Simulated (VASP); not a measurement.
**Shielding tensors and field gradients of HfO2**

What are the shielding tensors of HfO2? The cell is of the fluorite type, one of the forms listed for this formula. The start is a cell from a database of measured crystal structures.

Main program and level: VASP 6.6.1; PBE; plane waves and PAW (Hf_sv_GW, O), in the first sound run; inputs show where later runs differ.

## (1) Set-up

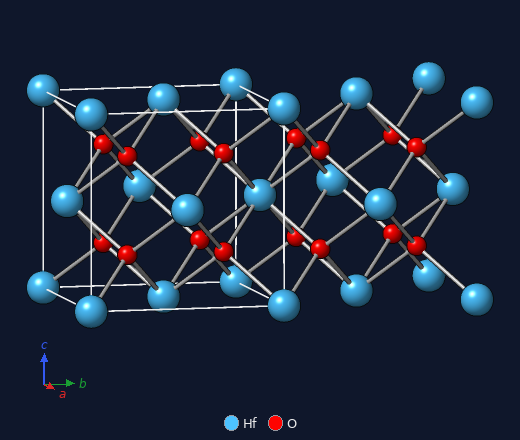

The starting structure, seen slightly off an axis (hafnium blue, oxygen red). 1×2×1 cells are drawn. This picture shows the conventional cell, with its axes. Some periodic images of atoms are drawn too.

Structure file:

```cif
data_structure
_symmetry_space_group_name_H-M 'Fm-3m'
_symmetry_Int_Tables_number 225
_cell_length_a 5.1150
_cell_length_b 5.1150
_cell_length_c 5.1150
_cell_angle_alpha 90.000
_cell_angle_beta 90.000
_cell_angle_gamma 90.000
_cell_volume 133.82
loop_
_atom_site_label
_atom_site_type_symbol
_atom_site_symmetry_multiplicity
_atom_site_Wyckoff_symbol
_atom_site_fract_x
_atom_site_fract_y
_atom_site_fract_z
_atom_site_occupancy
Hf1 Hf 4 a 0.00000 0.00000 0.00000 1
O1 O 8 c 0.25000 0.25000 0.75000 1
```

## (2) Ground state

Linear response needs an insulator, so the gap is checked first.

Input file INCAR:

```
SYSTEM = HfO2
PREC = Accurate
ENCUT = 520
EDIFF = 1E-07
NELM = 100
ISMEAR = 0
SIGMA = 0.01
LREAL = .FALSE.
ALGO = Normal
GGA = PE
NBANDS = 18
LASPH = .TRUE.
LORBIT = 11
LWAVE = .FALSE.
LCHARG = .FALSE.
KPAR = 2
```

Input file POSCAR:

```
HfO2
1.0
    0.0000000000      2.5575000000      2.5575000000
    2.5575000000      0.0000000000      2.5575000000
    2.5575000000      2.5575000000      0.0000000000
Hf O
1 2
Direct
    0.0000000000      0.0000000000      0.0000000000
    0.7500000000      0.7500000000      0.7500000000
    0.2500000000      0.2500000000      0.2500000000
```

Input file KPOINTS:

```
Automatic mesh
0
Gamma
6 6 6
0 0 0
```

The projector-augmented-wave data sets are Hf_sv_GW and O (PBE family, release 64).

The run is started by

```sh
> mpirun -np 2 vasp_std
```

The log of the run:

```text
[banner, memory and clock lines left out]
running    2 mpi-ranks, on    1 nodes
 distrk:  each k-point on    1 cores,    2 groups
 distr:  one band on    1 cores,    1 groups

 POSCAR found type information on POSCAR HfO
 POSCAR found :  2 types and       3 ions
 LDA part: xc-table for (Slater+PW92), standard interpolation
 POSCAR, INCAR and KPOINTS ok, starting setup
 FFT: planning ... GRIDC
 FFT: planning ... GRID_SOFT
 FFT: planning ... GRID
 WAVECAR not read
 entering main loop
       N       E                     dE             d eps       ncg     rms          rms(c)
DAV:   1     0.145363858032E+03    0.14536E+03   -0.14535E+04   576   0.133E+03
DAV:   2    -0.335927669600E+02   -0.17896E+03   -0.17432E+03   724   0.313E+02
DAV:   3    -0.402905016863E+02   -0.66977E+01   -0.66782E+01   696   0.641E+01
DAV:   4    -0.403119803300E+02   -0.21479E-01   -0.21471E-01   780   0.423E+00
DAV:   5    -0.403120649628E+02   -0.84633E-04   -0.84631E-04   678   0.243E-01    0.570E+01
DAV:   6    -0.332017365791E+02    0.71103E+01   -0.26974E+01   602   0.353E+01    0.530E+01
DAV:   7    -0.330204752921E+02    0.18126E+00   -0.79296E-01   640   0.737E+00    0.582E+01
DAV:   8    -0.337200696346E+02   -0.69959E+00   -0.85168E-01   618   0.846E+00    0.160E+02
DAV:   9    -0.329477250426E+02    0.77234E+00   -0.18179E+00   596   0.126E+01    0.452E-01
DAV:  10    -0.329500772744E+02   -0.23522E-02   -0.19941E-02   690   0.120E+00    0.706E+00
DAV:  11    -0.329502077428E+02   -0.13047E-03   -0.95943E-04   688   0.259E-01    0.266E+00
DAV:  12    -0.329502279413E+02   -0.20199E-04   -0.15577E-04   676   0.867E-02    0.100E+00
DAV:  13    -0.329502438395E+02   -0.15898E-04   -0.28524E-05   616   0.328E-02    0.188E-01
DAV:  14    -0.329502442569E+02   -0.41744E-06   -0.67778E-06   684   0.161E-02    0.339E-02
DAV:  15    -0.329502443168E+02   -0.59928E-07   -0.30535E-07   638   0.402E-03
   1 F= -.32950244E+02 E0= -.32950244E+02  d E =-.284133E-53
```

Run time: 6.4 s. Hardware: 2 MPI ranks of Intel Xeon 6975P-C (Granite Rapids), shared host; peak memory 0.3 GiB.

The logs omit lines about the potential files and the build; timing stands in the text.

From OUTCAR (step 2):

```text
ion  position               nearest neighbor table
   1  0.000  0.000  0.000-   2 2.21   2 2.21   2 2.21   2 2.21   3 2.21   3 2.21   3 2.21   3 2.21

  LATTYP: Found a face centered cubic cell.
 ALAT       =     5.1150000000

 Subroutine GETGRP returns: Found 48 space group operations
 (whereof 48 operations were pure point group operations)

The static configuration has the point symmetry O_h .

 Found     16 irreducible k-points:

   k-points           NKPTS =     16   k-points in BZ     NKDIM =     16   number of bands    NBANDS=     18

   dimension x,y,z NGX =    28 NGY =   28 NGZ =   28
   dimension x,y,z NGXF=    56 NGYF=   56 NGZF=   56

   ENCUT  =  520.0 eV  38.22 Ry    6.18 a.u.   6.72  6.72  6.72*2*pi/ulx,y,z

   NELECT =      24.0000    total number of electrons

 k-points in reciprocal lattice and weights: Automatic mesh
   0.00000000  0.00000000  0.00000000       0.005
   0.16666667  0.00000000  0.00000000       0.037
   0.33333333  0.00000000  0.00000000       0.037
   0.50000000  0.00000000  0.00000000       0.019
   0.16666667  0.16666667  0.00000000       0.028
   0.33333333  0.16666667  0.00000000       0.111
   0.50000000  0.16666667  0.00000000       0.111
  -0.33333333  0.16666667  0.00000000       0.111
  -0.16666667  0.16666667  0.00000000       0.056
[...]
-0.33333333  0.33333333  0.16666667       0.111
  -0.33333333  0.50000000  0.16666667       0.056

 average (electrostatic) potential at core
       1 -84.5034       2 -67.1516       3 -67.1516

 E-fermi :   6.7867

 k-point     1 :       0.0000    0.0000    0.0000
  band No.  band energies     occupation
    ...
      8       1.4652      2.00000
      9       1.4652      2.00000
     10       6.0773      2.00000
     11       6.0773      2.00000
     12       6.0773      2.00000
     13      10.4804      0.00000
     14      10.4804      0.00000
     15      12.2714      0.00000
     16      16.7665      0.00000
     17      16.7665      0.00000
    ...

 k-point     2 :       0.1667    0.0000    0.0000
  band No.  band energies     occupation
    ...
      8       1.7170      2.00000
      9       2.1439      2.00000
     10       5.3298      2.00000
     11       5.6319      2.00000
     12       5.6319      2.00000
     13      10.9089      0.00000
     14      10.9089      0.00000
     15      13.2221      0.00000
     16      15.7778      0.00000
     17      16.3622      0.00000
    ...

 k-point     3 :       0.3333    0.0000    0.0000
  band No.  band energies     occupation
    ...
      8       2.2315      2.00000
      9       3.4252      2.00000
     10       4.1614      2.00000
     11       5.0361      2.00000
     12       5.0361      2.00000
     13      11.2550      0.00000
     14      11.2550      0.00000
     15      13.3578      0.00000
     16      15.8625      0.00000
     17      15.8625      0.00000
    ...

  Total       -0.7791514     -0.7791514     -0.7791514      0.0000000      0.0000000     -0.0000000
  in kB      -37.3126007    -37.3126007    -37.3126007      0.0000000      0.0000000     -0.0000000
  external PRESSURE =     -37.3126007 kB  Pullay stress =       0.0000000 kB

  energy-cutoff  :      520.00
  volume of cell :       33.46
      direct lattice vectors                 reciprocal lattice vectors
     0.000000000  2.557500000  2.557500000    -0.195503421  0.195503421  0.195503421
     2.557500000  0.000000000  2.557500000     0.195503421 -0.195503421  0.195503421
     2.557500000  2.557500000  0.000000000     0.195503421  0.195503421 -0.195503421

 POSITION                                       TOTAL-FORCE (eV/Angst)
 -----------------------------------------------------------------------------------
      0.00000      0.00000      0.00000        -0.000000      0.000000     -0.000000
      3.83625      3.83625      3.83625        -0.000000     -0.000000     -0.000000
      1.27875      1.27875      1.27875         0.000000      0.000000      0.000000
 -----------------------------------------------------------------------------------
    total drift:                                0.000000      0.000000      0.000000

  FREE ENERGIE OF THE ION-ELECTRON SYSTEM (eV)
  ---------------------------------------------------
  free  energy   TOTEN  =       -32.9502443168 eV

  energy  without entropy=      -32.9502443168  energy(sigma->0) =      -32.95024432

 total charge
# of ion       s       p       d       f       tot
--------------------------------------------------
    1        3.618   6.036   1.081   0.115  10.849
    2        1.560   3.538   0.000   0.000   5.098
    3        1.560   3.538   0.000   0.000   5.098
--------------------------------------------------
tot          6.739  13.112   1.081   0.115  21.046

[... 3 further parts left out ...]
```

The gap is read on the k-mesh alone, so it is an upper bound where the band edges lie off the mesh.

A gap read on the k-mesh alone can miss the band edges.

Numbers from this step:

| Property | Result |
| --- | --- |
| free energy (TOTEN) | -32.95 eV |
| Fermi energy | 6.787 eV |
| pressure | -3.731 GPa |
| gap on the k-mesh | 3.709 eV |
| least direct gap on the k-mesh | 3.709 eV |

The cell has a gap of 3.71 eV on this mesh and a pressure of -3.7 GPa, which holds the misfit of the given cell and coordinates with this functional, and any error of cutoff, mesh and data sets. Spin-orbit coupling is left out, which can shift or reorder these edges.

(Part 1 of 3 ends here.)

[Lines on the potential files, build, host, timing and source positions are cut from VASP's logs without a mark.]

[Logs are printed without paths, hosts, clocks, repeated set-up lines and the standing remarks that a program may print on its own settings, such as how far it seeks lower states.]

[Hosts, paths, dates, database ids (printed as entryN), source tags and the programs' standing remarks are cut or masked in the printed files.]
